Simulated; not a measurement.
# YRh: two normal modes frozen in

Aim: map the energy of YRh (Pm-3m, No. 221; 2 atoms in the cell) over two coordinates, and find its wells, ridges and stiffness.

Program: an electronic-structure code. Level of theory: DFT PBEsol, scalar-relativistic, plane waves, PAW. These are calculated values, not measurements.

2 further runs of the same task are left out: 1 that didn't finish, 1 set aside as unsound or not needed.

## (1) The system as given

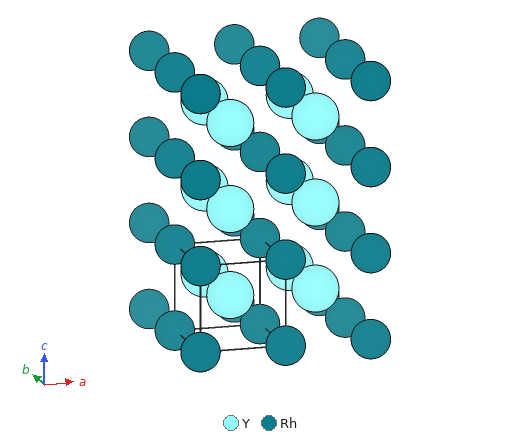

The starting structure, seen slightly off an axis (yttrium teal, rhodium blue). 2×2×3 cells are drawn. Atoms on the faces are drawn again on the opposite ones.

As a file:

```
Y Rh
1.0
     3.40700    0.00000    0.00000
     0.00000    3.40700    0.00000
     0.00000    0.00000    3.40700
Y Rh
1 1
Cartesian
  1.7035 1.7035 1.7035
  0.0000 0.0000 0.0000
```

The structure comes from the Crystallography Open Database.

## (2) Quick check of gap, pressure and forces

input.yaml reads:

```yaml
crystal:
  lattice:
    - [3.407, 0.0, 0.0]
    - [0.0, 3.407, 0.0]
    - [0.0, 0.0, 3.407]
  atoms:
    - { symbol: "Y", position: [0.5, 0.5, 0.5] }
    - { symbol: Rh, position: [0.0, 0.0, 0.0] }
basis:
  ecutwfc: 420
kpoints:
  mp_grid: { grid: [6, 6, 6] }
hamiltonian:
  xc: pbesol
scf:
  occupations: { method: gaussian, width: 0.1 }
output:
  forces: true
  stress: true
  eigenvalues: true
```

On the command line:

```
> dft run input.yaml --threads 1 --pin off --max-ram 2048MiB --backend cpu --events-out ev --progress --plain --runs-dir out
```

Standard output, cut to the lines that bear on the results:

```text
[...]
SCF converged after 6 iterations
Free energy (F): -10135.352301 eV
[...]
E sigma→0 (E₀):  -10135.346294 eV
Entropy (-TS):   -0.012014 eV (-6.007 meV/atom)
Fermi energy:    15.533152 eV
[...]
--- Forces (eV/Å), atoms counted from 1 ---
  atom   1  Y      0.00000000    -0.00000000    -0.00000000
  atom   2  Rh    -0.00000000    -0.00000000     0.00000000
[...]
--- Stress (GPa, compression-positive) ---
       -2.580204       0.000000       0.000000
        0.000000      -2.580204       0.000000
        0.000000       0.000000      -2.580204
  P = ⅓ Tr σ = -2.5802 GPa (-25.802 kbar)
--- Band table (eV; the first three rows and the last of 20) ---
  k-point 0: bands = ["-62.4049", "-30.3391", "-30.3391", "-30.3391", "-26.4955", "-6.3402", "-6.3402", "-6.3402", "9.5879", "11.6002", "11.6002", "13.8526", "13.8526", "13.8526", "17.7320", "17.7320", "21.4563", "21.4563"]
[...]
```

Wall time 1.6 s (1 thread of Intel Xeon Platinum 8175M at 2.50GHz (Skylake/Cascade Lake), shared host); peak memory 0.34 GiB.

From the probe: pressure -2.6 GPa, largest force 0.00 eV/Å, gap on this mesh none (metal). By this gap the next run takes a mesh of 12×12×12.

## (3) Full relaxation

Changes to input.yaml since step 2:

```diff
@@ -11,3 +11,3 @@
 kpoints:
-  mp_grid: { grid: [6, 6, 6] }
+  mp_grid: { grid: [12, 12, 12] }
 hamiltonian:
@@ -20 +20,10 @@
   eigenvalues: true
+  write_density: true
+  write_potential: true
+  elf: true
+  volumetric_format: npy
+relax:
+  adjacent_minimum: "off"
+  f_tol: 0.005
+  max_steps: 80
+  cell: { stress_tol: 0.05 }
```

On the command line:

```
> dft run input.yaml --threads 1 --pin off --max-ram 2048MiB --backend cpu --events-out ev --progress --plain --runs-dir out
```

Standard output:

```text
Warning: RAYON_NUM_THREADS=1 ignored (pool sized by the plan → 1); use --threads N
Engine: dft, x86_64-unknown-linux-gnu
Pseudopotentials: kind: paw
Pseudopotential: Y, paw, valence charge 11, recommended cutoff 420 eV (normal), Y.paw
Pseudopotential: Rh, paw, valence charge 17, recommended cutoff 420 eV (normal), Rh.paw
Functional definition: PBEsol
  exchange = pbesol_x
  correlation = pbesol_c
Crystal: 2 atoms, lattice volume = 39.547 Å³
Basis set: ecut = 420 eV, 751 PW (Γ), exchange–correlation on 48×48×48 points (8 copies of the dense FFT grid, shifted against one another)
Bands: 18, of which v1, the nominal top of the filled ones, is band 14 counted from 1 (13 counted from 0)
Symmetry: 48 space group operations
Space group: Pm-3m (ITA 221), of the structure as read, at distance tolerance 3.4e-5 Å
k-points: 84 of 1728
Non-local potential: Y, projectors of the file, l = 0: 3, l = 1: 2, l = 2: 2, l = 3: 1
Non-local potential: Rh, projectors of the file, l = 0: 3, l = 1: 2, l = 2: 2, l = 3: 1
PAW form: soft (Blöchl's): semilocal exchange-correlation on the pseudo side does not see the compensation charge
PAW frozen core: Y, regenerated for the run's functional, and the local potential with it (the file was generated under x = pbe(κ = 0.804, μ = 0.2195149727645171), c = pbe(β = 0.06672455060314922))
PAW frozen core: Rh, regenerated for the run's functional, and the local potential with it (the file was generated under x = pbe(κ = 0.804, μ = 0.2195149727645171), c = pbe(β = 0.06672455060314922))
PAW one-centre angular grid: Y, 590 points (default); XC on 64 Gauss nodes
PAW one-centre angular grid: Rh, 590 points (default); XC on 64 Gauss nodes
Initial density: superposition of atomic densities (neutral atoms: chi_scale 0, normalization atom), corrected by the library's trained network
Initial wavefunctions: pseudopotential atomic-orbital guess
Functional: x = pbesol(κ = 0.804, μ = 0.12345679012345678), c = pbesol(β = 0.046)
SCF iter   1: F=—  HF=-10135.426954 eV  |F-HF|=—  |Δ(HF+E_count)|=         —  Δρ=1.19e-2  dr2=8.06e-2  ethr=1.77e-3  ⟨swp⟩=4.3  Hψ=6157  notcnv=0
preconditioner: auto → none  [metal: Δε(μ)=0.066 eV  Ē_g=11.446 eV  σ=0.100 eV  W_gap=0.35  n_scr=6 (ndim 8)  ℏωp=25.1 eV  f_vac=0.000  D(μ)=1.44/eV (n_scr^D=6)  sad-step TF]
SCF iter   2: F=—  HF=-10135.421871 eV  |F-HF|=—  |Δ(HF+E_count)|=   5.08e-3  Δρ=6.93e-3  dr2=3.16e-2  ethr=2.88e-4  ⟨swp⟩=1.0  Hψ=2184  notcnv=0
SCF iter   3: F=—  HF=-10135.417969 eV  |F-HF|=—  |Δ(HF+E_count)|=   3.90e-3  Δρ=1.04e-3  dr2=4.66e-4  ethr=1.13e-4  ⟨swp⟩=1.8  Hψ=1587  notcnv=0
SCF iter   4: F=—  HF=-10135.417928 eV  |F-HF|=—  |Δ(HF+E_count)|=   4.10e-5  Δρ=2.07e-4  dr2=8.73e-6  ethr=1.67e-6  ⟨swp⟩=2.0  Hψ=1967  notcnv=0
SCF iter   5: F=—  HF=-10135.417941 eV  |F-HF|=—  |Δ(HF+E_count)|=   1.26e-5  Δρ=2.53e-5  dr2=1.36e-7  ethr=3.12e-8  ⟨swp⟩=2.9  Hψ=2824  notcnv=0
SCF iter   6: F=-10135.417941 eV  HF=-10135.417941 eV  |F-HF|=2.73e-10  |Δ(HF+E_count)|=   2.17e-8  Δρ=2.80e-6  dr2=1.30e-9  ethr=3.57e-10  ⟨swp⟩=7.9  Hψ=9121  notcnv=0
SCF 1 converged in 6 iterations: F = -10135.417941 eV  dr2 = 1.30e-9
relax step   1: F+E_penalty+E_count = -10135.41794102 eV  Δ(F+E_penalty+E_count) = +0.000e0 eV  max|allowed force component| = 5.719e-30 eV/Å  Δτ_max = 0.0000 Å  P = -2.416 GPa  Ω = 39.547 Å³  (6 SCF iters, dr2 threshold 1.00e-7 eV, accepted)
Crystal: 2 atoms, lattice volume = 37.504 Å³
Basis set: ecut = 420 eV, 739 PW (Γ), exchange–correlation on 48×48×48 points (8 copies of the dense FFT grid, shifted against one another)
Initial density: handed on by an earlier stage of this run
Initial wavefunctions: those handed on with the density
iter 1 solved again at ethr=4.27e-4 eV; its pass at ethr=3.10e-3 eV (dr2=1.20e-1 eV) is discarded
SCF iter   1: F=—  HF=-10135.424444 eV  |F-HF|=—  |Δ(HF+E_count)|=         —  Δρ=1.39e-2  dr2=1.20e-1  ethr=4.27e-4  ⟨swp⟩=1.0  Hψ=8373  notcnv=0
preconditioner: auto → none  [metal: Δε(μ)=0.027 eV  Ē_g=11.612 eV  σ=0.100 eV  W_gap=0.15  n_scr=6 (ndim 8)  ℏωp=25.7 eV  f_vac=0.000  D(μ)=1.38/eV (n_scr^D=6)]
SCF iter   2: F=—  HF=-10135.410735 eV  |F-HF|=—  |Δ(HF+E_count)|=   1.37e-2  Δρ=3.91e-3  dr2=1.18e-2  ethr=4.27e-4  ⟨swp⟩=1.2  Hψ=1535  notcnv=0
SCF iter   3: F=—  HF=-10135.408957 eV  |F-HF|=—  |Δ(HF+E_count)|=   1.78e-3  Δρ=9.89e-4  dr2=5.13e-4  ethr=4.21e-5  ⟨swp⟩=1.7  Hψ=1615  notcnv=0
SCF iter   4: F=—  HF=-10135.408898 eV  |F-HF|=—  |Δ(HF+E_count)|=   5.91e-5  Δρ=2.14e-4  dr2=5.75e-6  ethr=1.83e-6  ⟨swp⟩=2.0  Hψ=1673  notcnv=0
SCF iter   5: F=—  HF=-10135.408913 eV  |F-HF|=—  |Δ(HF+E_count)|=   1.52e-5  Δρ=2.04e-5  dr2=1.51e-7  ethr=2.05e-8  ⟨swp⟩=2.4  Hψ=2368  notcnv=0
SCF iter   6: F=-10135.408913 eV  HF=-10135.408913 eV  |F-HF|=4.18e-11  |Δ(HF+E_count)|=   9.43e-9  Δρ=3.06e-6  dr2=1.02e-9  ethr=5.39e-10  ⟨swp⟩=5.4  Hψ=8846  notcnv=0
the search or the solves at the SCF's close seem to have found levels that the self-consistency loop had missed (the run counts 1). By its estimate they hold under 1e-12 electrons; where the run keeps them, the occupations were computed again with them
SCF 2 converged in 6 iterations: F = -10135.408913 eV  dr2 = 1.02e-9
relax step   2: F+E_penalty+E_count = -10135.40891349 eV  Δ(F+E_penalty+E_count) = +9.028e-3 eV  max|allowed force component| = 1.413e-30 eV/Å  Δτ_max = 0.0000 Å  P = +4.195 GPa  Ω = 37.504 Å³  energy of the carried Pulay correction = +3.384e-4 eV  (6 SCF iters, dr2 threshold 2.00e-7 eV, rejected (line search))
Crystal: 2 atoms, lattice volume = 38.776 Å³
iter 1 solved again at ethr=1.58e-4 eV; its pass at ethr=3.10e-3 eV (dr2=4.43e-2 eV) is discarded
SCF iter   1: F=—  HF=-10135.430803 eV  |F-HF|=—  |Δ(HF+E_count)|=         —  Δρ=8.72e-3  dr2=4.95e-2  ethr=1.58e-4  ⟨swp⟩=1.0  Hψ=8356  notcnv=0
preconditioner: auto → none  [metal: Δε(μ)=0.021 eV  Ē_g=11.547 eV  σ=0.100 eV  W_gap=0.12  n_scr=6 (ndim 8)  ℏωp=25.3 eV  f_vac=0.000  D(μ)=1.43/eV (n_scr^D=6)]
SCF iter   2: F=—  HF=-10135.424936 eV  |F-HF|=—  |Δ(HF+E_count)|=   5.87e-3  Δρ=2.25e-3  dr2=4.05e-3  ethr=1.58e-4  ⟨swp⟩=1.4  Hψ=1548  notcnv=0
SCF iter   3: F=—  HF=-10135.424308 eV  |F-HF|=—  |Δ(HF+E_count)|=   6.28e-4  Δρ=5.77e-4  dr2=1.67e-4  ethr=1.45e-5  ⟨swp⟩=1.8  Hψ=1644  notcnv=0
SCF iter   4: F=—  HF=-10135.424291 eV  |F-HF|=—  |Δ(HF+E_count)|=   1.75e-5  Δρ=1.35e-4  dr2=2.10e-6  ethr=5.96e-7  ⟨swp⟩=2.0  Hψ=1723  notcnv=0
SCF iter   5: F=—  HF=-10135.424306 eV  |F-HF|=—  |Δ(HF+E_count)|=   1.53e-5  Δρ=1.06e-5  dr2=2.58e-8  ethr=7.51e-9  ⟨swp⟩=2.4  Hψ=2409  notcnv=0
SCF iter   6: F=—  HF=-10135.424306 eV  |F-HF|=—  |Δ(HF+E_count)|=   1.13e-8  Δρ=1.88e-6  dr2=4.88e-10  ethr=9.22e-11  ⟨swp⟩=2.2  Hψ=2108  notcnv=0
SCF iter   7: F=-10135.424306 eV  HF=-10135.424306 eV  |F-HF|=3.64e-12  |Δ(HF+E_count)|=  6.00e-11  Δρ=1.00e-7  dr2=4.64e-12  ethr=1.00e-12  ⟨swp⟩=5.8  Hψ=6476  notcnv=0
SCF 3 converged in 7 iterations: F = -10135.424306 eV  dr2 = 4.64e-12
relax step   3: F+E_penalty+E_count = -10135.42430580 eV  Δ(F+E_penalty+E_count) = -6.365e-3 eV  max|allowed force component| = 7.757e-30 eV/Å  Δτ_max = 0.0000 Å  P = -0.134 GPa  Ω = 38.776 Å³  energy of the carried Pulay correction = +1.258e-4 eV  (7 SCF iters, accepted)
Crystal: 2 atoms, lattice volume = 38.731 Å³
iter 1 solved again at ethr=2.03e-7 eV; its pass at ethr=3.10e-3 eV (dr2=5.69e-5 eV) is discarded
SCF iter   1: F=—  HF=-10135.424322 eV  |F-HF|=—  |Δ(HF+E_count)|=         —  Δρ=3.00e-4  dr2=5.89e-5  ethr=2.03e-7  ⟨swp⟩=1.0  Hψ=6850  notcnv=0
preconditioner: auto → none  [metal: Δε(μ)=0.071 eV  Ē_g=11.537 eV  σ=0.100 eV  W_gap=0.35  n_scr=6 (ndim 8)  ℏωp=25.3 eV  f_vac=0.000  D(μ)=1.37/eV (n_scr^D=6)]
SCF iter   2: F=—  HF=-10135.424333 eV  |F-HF|=—  |Δ(HF+E_count)|=   1.03e-5  Δρ=7.84e-5  dr2=4.93e-6  ethr=2.03e-7  ⟨swp⟩=1.3  Hψ=1542  notcnv=0
SCF iter   3: F=—  HF=-10135.424331 eV  |F-HF|=—  |Δ(HF+E_count)|=   1.34e-6  Δρ=2.00e-5  dr2=2.00e-7  ethr=1.76e-8  ⟨swp⟩=1.7  Hψ=1636  notcnv=0
iter 4 did not close the SCF: its close was put off for the readings that it lacked (scf_convergence_deferred on its scf_iter line)
SCF iter   4: F=-10135.424331 eV  HF=-10135.424331 eV  |F-HF|=4.58e-10  |Δ(HF+E_count)|=   2.17e-8  Δρ=4.58e-6  dr2=2.46e-9  ethr=7.16e-10  ⟨swp⟩=2.0  Hψ=1703  notcnv=0
iter 5 did not close the SCF: its close was put off for the readings that it lacked (scf_convergence_deferred on its scf_iter line)
SCF iter   5: F=-10135.424331 eV  HF=-10135.424331 eV  |F-HF|=1.09e-11  |Δ(HF+E_count)|=  9.82e-10  Δρ=3.84e-7  dr2=3.51e-11  ethr=8.79e-12  ⟨swp⟩=2.4  Hψ=2418  notcnv=0
SCF iter   6: F=-10135.424331 eV  HF=-10135.424331 eV  |F-HF|=0.00e0  |Δ(HF+E_count)|=  1.09e-11  Δρ=6.50e-8  dr2=4.85e-13  ethr=1.00e-12  ⟨swp⟩=4.0  Hψ=6266  notcnv=0
SCF 4 converged in 6 iterations: F = -10135.424331 eV  dr2 = 4.85e-13
relax step   4: F+E_penalty+E_count = -10135.42433118 eV  Δ(F+E_penalty+E_count) = -2.538e-5 eV  max|allowed force component| = 1.643e-30 eV/Å  Δτ_max = 0.0000 Å  P = +0.005 GPa  Ω = 38.731 Å³  energy of the carried Pulay correction = +1.331e-4 eV  (6 SCF iters, accepted)
Initial wavefunctions: pseudopotential atomic-orbital guess (no wavefunctions were taken with the density)
iter 1 solved again at ethr=2.92e-8 eV; its pass at ethr=3.10e-3 eV (dr2=8.16e-6 eV) is discarded
SCF iter   1: F=—  HF=-10135.424177 eV  |F-HF|=—  |Δ(HF+E_count)|=         —  Δρ=2.70e-5  dr2=4.01e-8  ethr=2.92e-8  ⟨swp⟩=3.0  Hψ=10381  notcnv=0
preconditioner: auto → none  [metal: Δε(μ)=0.071 eV  Ē_g=11.538 eV  σ=0.100 eV  W_gap=0.35  n_scr=6 (ndim 8)  ℏωp=25.3 eV  f_vac=0.000  D(μ)=1.37/eV (n_scr^D=6)]
SCF iter   2: F=—  HF=-10135.424191 eV  |F-HF|=—  |Δ(HF+E_count)|=   1.41e-5  Δρ=1.25e-5  dr2=6.79e-9  ethr=1.43e-10  ⟨swp⟩=2.0  Hψ=2688  notcnv=0
SCF iter   3: F=—  HF=-10135.424191 eV  |F-HF|=—  |Δ(HF+E_count)|=   5.87e-9  Δρ=2.17e-6  dr2=3.82e-10  ethr=2.43e-11  ⟨swp⟩=2.9  Hψ=2670  notcnv=0
SCF iter   4: F=—  HF=-10135.424191 eV  |F-HF|=—  |Δ(HF+E_count)|=  2.95e-10  Δρ=4.24e-7  dr2=2.27e-11  ethr=1.36e-12  ⟨swp⟩=2.9  Hψ=2770  notcnv=0
iter 5 did not close the SCF: its close was put off for the readings that it lacked (scf_convergence_deferred on its scf_iter line)
SCF iter   5: F=-10135.424191 eV  HF=-10135.424191 eV  |F-HF|=1.82e-12  |Δ(HF+E_count)|=  1.27e-11  Δρ=3.75e-8  dr2=3.51e-13  ethr=1.00e-12  ⟨swp⟩=1.0  Hψ=1512  notcnv=0
iter 6 did not close the SCF: its close was put off for the readings that it lacked (scf_convergence_deferred on its scf_iter line)
SCF iter   6: F=-10135.424191 eV  HF=-10135.424191 eV  |F-HF|=3.64e-12  |Δ(HF+E_count)|=  1.82e-12  Δρ=6.69e-9  dr2=7.62e-15  ethr=1.00e-12  ⟨swp⟩=1.0  Hψ=1512  notcnv=0
iter 7 did not close the SCF: its close was put off for the readings that it lacked (scf_convergence_deferred on its scf_iter line)
SCF iter   7: F=-10135.424191 eV  HF=-10135.424191 eV  |F-HF|=0.00e0  |Δ(HF+E_count)|=    0.00e0  Δρ=9.33e-10  dr2=1.55e-16  ethr=1.00e-12  ⟨swp⟩=1.0  Hψ=1512  notcnv=0
iter 8 did not close the SCF: its close was put off for the readings that it lacked (scf_convergence_deferred on its scf_iter line)
SCF iter   8: F=-10135.424191 eV  HF=-10135.424191 eV  |F-HF|=0.00e0  |Δ(HF+E_count)|=    0.00e0  Δρ=3.24e-10  dr2=2.13e-17  ethr=1.00e-12  ⟨swp⟩=1.0  Hψ=1512  notcnv=0
SCF iter   9: F=-10135.424191 eV  HF=-10135.424191 eV  |F-HF|=1.82e-12  |Δ(HF+E_count)|=  1.82e-12  Δρ=4.71e-11  dr2=4.67e-19  ethr=1.00e-12  ⟨swp⟩=1.0  Hψ=3360  notcnv=0
SCF 5 converged in 9 iterations: F = -10135.424191 eV  dr2 = 4.67e-19
relax step   5: F+E_penalty+E_count = -10135.42419120 eV  Δ(F+E_penalty+E_count) = +1.400e-4 eV  max|allowed force component| = 1.479e-30 eV/Å  Δτ_max = 0.0000 Å  P = +0.007 GPa  Ω = 38.731 Å³  stress off target by 7.06e-3 GPa  SCF on the basis re-selected at this cell (its energy is not comparable with the rows above)  (9 SCF iters)
basis re-selected at this cell: Δ(F+E_penalty+E_count) = +1.400e-4 eV, ΔP = +0.002 GPa vs the last step (what re-selecting the basis moved, of the pressure what is left beyond the Pulay correction that the steps carried, after the strain that the cell walked since its last selection, with what the two solves' SCF thresholds leave and, on support functions, any second-order correction that the steps lacked; it is no measure of the basis error at this ecutwfc). This SCF's stress stands 7.06e-3 GPa from its target on what of the cell is left free (relax.cell.stress_tol is 5.00e-2 GPa) and its largest allowed force component is 1.48e-30 eV/Å (relax.f_tol is 5.00e-3 eV/Å): within both
SCF converged after 9 iterations
Free energy (F): -10135.424191 eV
Harris-Foulkes:  -10135.424191 eV  (|F-HF|=1.82e-12)
Internal energy: -10135.417362 eV  (E = F + TS)
E sigma→0 (E₀):  -10135.420777 eV
Entropy (-TS):   -0.006829 eV (-3.415 meV/atom)
Fermi energy:    15.886807 eV
--- Per-component energies (eV) ---
  E_band       = -232.022434
  E_kinetic    = 882.983108
  E_local      = -2527.952084  (includes V_loc(G=0)·N_el)
  E_nonlocal   = 411.035013
  E_hartree    = 904.526822
  E_xc         = -393.813036
  E_vxc        = -478.091888  (∫ρ·V_xc dr)
  E_paw        = -6298.918450  (= ΣΔE_a)
  E_vpaw       = -329.051091  (= ΣTr[D̂ρ^β])
  E_aug_tail   = 0.000865  (compensation charges beyond the density's cutoff)
  E_ewald      = -3113.704572
  E_core_change = 0.424972  (= ΣΔE_core)
  E_smearing   = -0.006829  (= −TS)
  E_closure    = 0.000000  (closes the sum)
  Σ components = -10135.424191   (vs F -10135.424191, Δ=0.00e0)
--- Forces (eV/Å), atoms counted from 1 ---
  atom   1  Y      0.00000000     0.00000000     0.00000000
  atom   2  Rh     0.00000000     0.00000000    -0.00000000
  max |Σ_I F_I| component: 2.30e-30 eV/Å
--- Stress (GPa, compression-positive) ---
        0.007064      -0.000000      -0.000000
       -0.000000       0.007064      -0.000000
       -0.000000      -0.000000       0.007064
  P = ⅓ Tr σ = 0.0071 GPa (0.071 kbar)
--- Band table (eV; the first three rows and the last of 84) ---
  k-point 0: bands = ["-62.0862", "-30.0195", "-30.0195", "-30.0195", "-26.0705", "-5.9078", "-5.9078", "-5.9078", "9.9214", "11.8591", "11.8591", "14.1777", "14.1777", "14.1777", "18.1411", "18.1411", "21.9557", "21.9557"]
  k-point 1: bands = ["-62.0861", "-30.0223", "-30.0193", "-30.0193", "-26.0663", "-5.9509", "-5.9057", "-5.9057", "10.0588", "11.9107", "11.9520", "14.1645", "14.1645", "14.1992", "18.0267", "18.1812", "21.3421", "21.3421"]
  k-point 2: bands = ["-62.0858", "-30.0300", "-30.0187", "-30.0187", "-26.0549", "-6.0666", "-5.8998", "-5.8998", "10.4542", "12.0603", "12.2088", "14.1311", "14.1311", "14.2590", "17.7091", "18.2387", "20.3672", "20.3672"]
  k-point 83: bands = ["-62.0816", "-30.0462", "-30.0462", "-30.0462", "-25.9287", "-6.3604", "-6.3604", "-6.3604", "13.4305", "13.4305", "13.4305", "14.8197", "14.8197", "14.8197", "15.2414", "15.2414", "20.9436", "22.9208"]
--- Relaxed structure (4 steps of the walk, 3 accepted, 1 SCFs on fresh bases) ---
  F+E_penalty+E_count = -10135.42419120 eV   max|allowed force component| = 1.479e-30 eV/Å   (the final SCF, on the basis selected at the relaxed cell)
  cell:  # Å, volume = 38.7310 Å³
    - [3.3833961201101785, -4.49383653690355e-34, 2.5679065925163143e-34]
    - [-4.172848212839011e-34, 3.3833961201101785, -3.209883240645393e-35]
    - [2.5679065925163143e-34, -3.209883240645393e-35, 3.3833961201101785]
  atoms:
    - { symbol: Y, position: [0.5, 0.5, 0.5] }
    - { symbol: Rh, position: [-6.962106216759086e-48, 4.016599740437934e-48, -1.0710932641167822e-48] }
```

Wall time 21 s (1 thread of Intel Xeon Platinum 8175M at 2.50GHz (Skylake/Cascade Lake), shared host); peak memory 0.42 GiB.

Relaxation path:

| step | energy from step 1 (eV/cell) | largest force component (eV/Å) | pressure (GPa) | volume (Å³) |
| --- | --- | --- | --- | --- |
| 1 | 0.0000 | 0.0000 | -2.42 | 39.55 |
| 2 | 0.0090 | 0.0000 | 4.20 | 37.50 |
| 3 | -0.0064 | 0.0000 | -0.13 | 38.78 |
| 4 | -0.0064 | 0.0000 | 0.00 | 38.73 |
| 5 | -0.0063 | 0.0000 | 0.01 | 38.73 |

Step 1 is the start. Step 5 repeats the geometry before it on a plane-wave basis chosen anew for that cell, so its energy need not be comparable with the rows above. Step 2 was tried and not accepted.

|  | before | after | change |
| --- | --- | --- | --- |
| a (Å) | 3.407 | 3.383 | -0.7 % |
| b (Å) | 3.407 | 3.383 | -0.7 % |
| c (Å) | 3.407 | 3.383 | -0.7 % |
| volume (Å³/atom) | 19.77 | 19.37 | -2.1 % |
| shortest distance (Å) | 2.951 | 2.930 | -0.7 % |
| space group (0.01 Å) | Pm-3m | Pm-3m | same |

Forces and stress were held to the start's 48 operations: a distortion of lower symmetry was not tested.

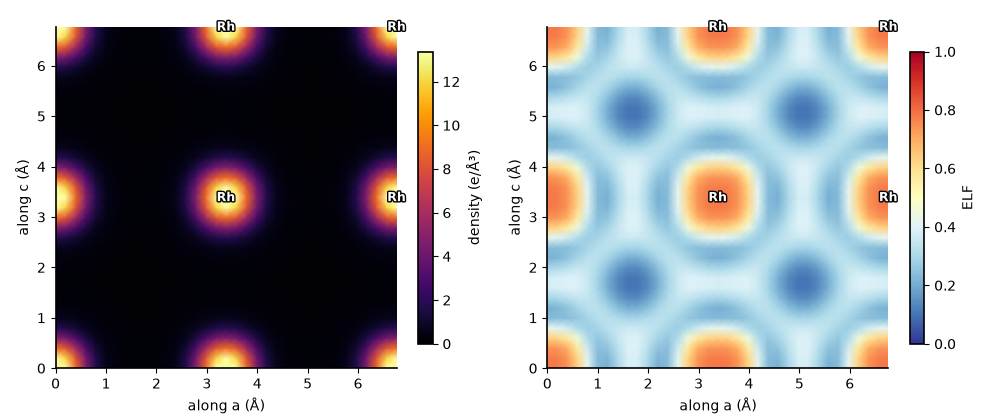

Density (left) and ELF (right) in a lattice plane of the grid's cell (edges 3.38 and 3.38 Å, at 0.000 of the third edge), which holds Rh. Only atoms in the plane are labelled; the density scale stops at 13.38 e/Å³. Both are smooth fields of the valence electrons: close to the nuclei they are not physical.

[end of part 1 of 3]
